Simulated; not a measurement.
# Soft modes of Sb

Sb, cubic, space group Im3̄m (No. 229), with a = 3.716 Å. The plot shows phonons computed with LDA from force constants that density-functional perturbation theory gave on 4 × 4 × 4 wavevectors.

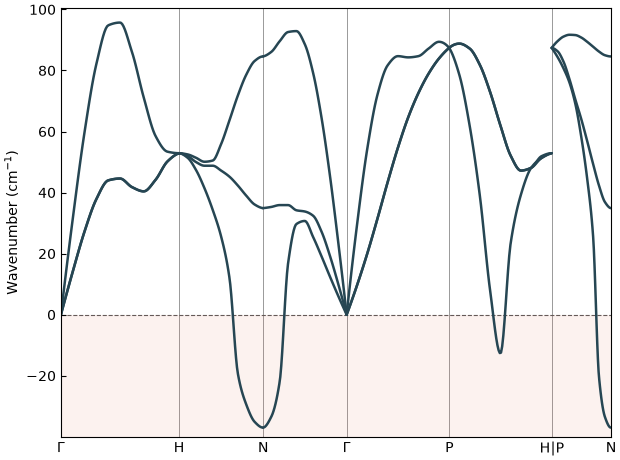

What lies below zero in the plot are imaginary frequencies. One branch dips below zero; the softest mode has 37.0i cm⁻¹, at N. In the harmonic approximation the energy therefore falls when the atoms are displaced along that mode, so this structure of Sb isn't a minimum of the energy with LDA. Interpolated over the whole Brillouin zone, roughly 6 % of the modes are imaginary.

This is not the usual form of Sb, which has the space group R3̄m.

Measured cost: 4.3 min on 4 threads of Arm Neoverse V1, shared host (DFPT phonons, LDA, Sb, 1 atom, k-mesh 16×16×16, cutoff 979.6 eV, q-mesh 4×4×4).
